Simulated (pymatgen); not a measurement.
# Which form of Na₃CrO₄?

Na₃CrO₄ is shown here in two structures: cubic P2₁3 with a = 7.909 Å, and orthorhombic Pnma with a = 12.097 Å, b = 7.101 Å and c = 5.465 Å; both cells were computed by DFT. Both patterns are computed, not measured: kinematic X-ray intensities for Cu Kα radiation (1.5418 Å) from 2° to 35°, with B factors of 1.2 to 1.8 Å² and neutral spherical atoms. Lines under 1 % of the strongest are left out.

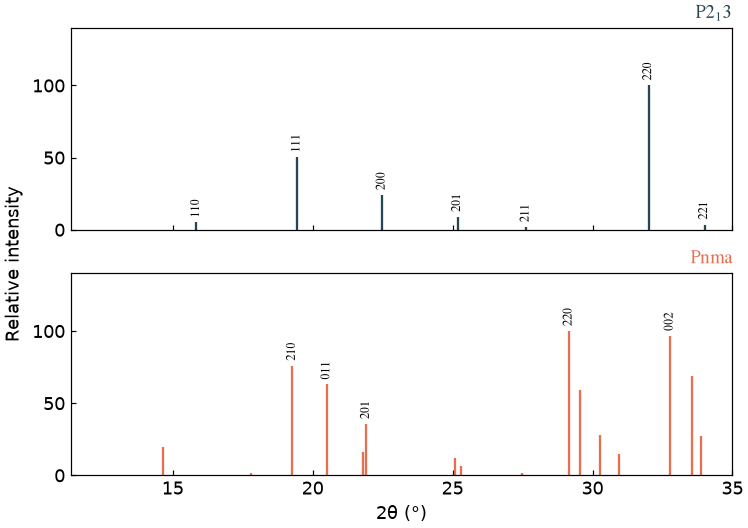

A line at 32.01° (100 %) points to P2₁3: Pnma has none within 0.6° of it. A line at 29.16° (100 %) points to Pnma: P2₁3 has none within 0.6° of it. The P2₁3 form takes 15.5 Å³ an atom, the Pnma form 14.7 Å³. The simulation doesn't tell which of the two is stable.

What the underlying runs cost (pymatgen, X-ray powder pattern, Na3CrO4): 2 runs, 1.1 s each, on 1 thread of Arm Neoverse V2, shared host.
